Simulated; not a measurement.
```yaml
crystal:
  lattice:
    - [4.51200, 0.00000, 0.00000]
    - [0.00000, 4.51200, 0.00000]
    - [0.00000, 0.00000, 4.51200]
  atoms:
    - { symbol: Hf, position: [0.00000, 0.00000, 0.00000] }
    - { symbol: Hf, position: [0.50000, 0.50000, 0.00000] }
    - { symbol: Hf, position: [0.50000, 0.00000, 0.50000] }
    - { symbol: Hf, position: [0.00000, 0.50000, 0.50000] }
    - { symbol: N, position: [0.50000, 0.00000, 0.00000] }
    - { symbol: N, position: [0.00000, 0.50000, 0.00000] }
    - { symbol: N, position: [0.00000, 0.00000, 0.50000] }
    - { symbol: N, position: [0.50000, 0.50000, 0.50000] }
```

Space group Fm-3m.

Computed with an electronic-structure code, the program Kohn-Sham DFT of a periodic cell, RPBE with D4, spin-orbit coupling, built-in PAW.

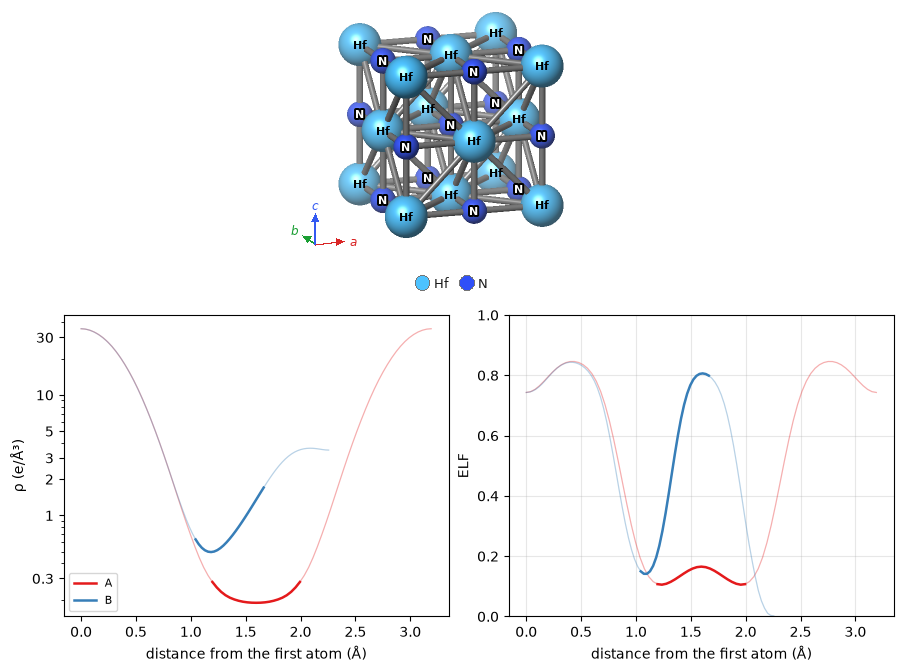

HfN. Valence charge density (pseudo) and electron localisation function along straight lines between neighbouring atoms. Thin, pale parts lie inside the atomic spheres. The structure is drawn too.

In a PAW calculation such maps are meaningful between the atoms, not at the nuclei.

Question: Which curve belongs to which contact (Hf–Hf and Hf–N)? The first atom named is at distance zero.

Answer: Curve A: Hf–Hf (3.19 Å): the density is about 0.19 e/Å³ at the midpoint; the ELF is about 0.15 at the midpoint; no localised pair shows between them. Curve B: Hf–N (2.26 Å): ρ is about 0.51 e/Å³ halfway; the ELF peaks at about 0.80 in the valence shell of N, 0.6 Å from its nucleus, and drops to about 0.15 between the two atoms; no localised pair shows between them.

Run time: the run behind this (2 atoms in its input) took 11 s on 2 threads of Arm Neoverse V2. The host was shared, and the program was a development build.
